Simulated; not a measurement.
# Bi₂Se₃ monolayer from above and from the side

Bi₂Se₃ monolayer; a = 4.184 Å in the plane. This is the relaxed structure, by PBE.

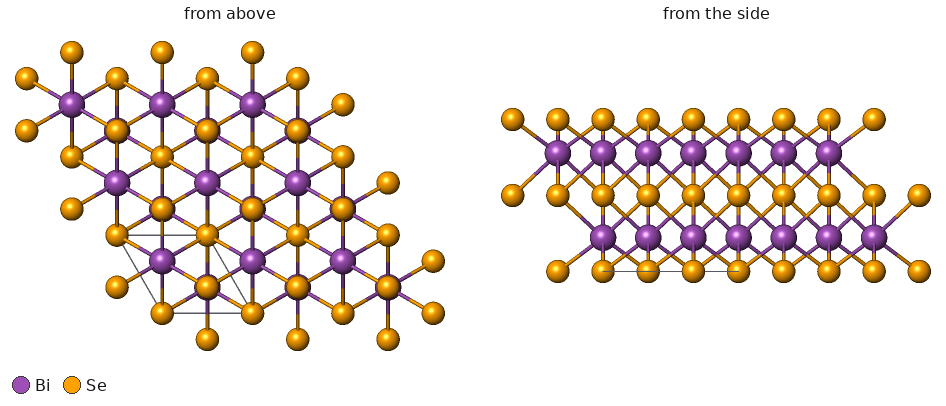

From bottom to top the planes hold Se, Bi, Se, Bi, Se, and the layer measures 7.03 Å from the lowest to the highest nuclei. Around each Bi lie six Se, at the corners of a distorted octahedron, 2.88–3.11 Å away. Seen from above, the upper and lower neighbours of Bi show at different places, turned by about 60°, which tells the octahedron from a prism.

Run time: 5.8 s on 1 × NVIDIA GB200 (shared by up to 2 runs) with 32 threads of Arm Neoverse V2, shared host (cell relaxation, PBE, Bi2Se3, 5 atoms, k-mesh 9×9×1, cutoff 420 eV).
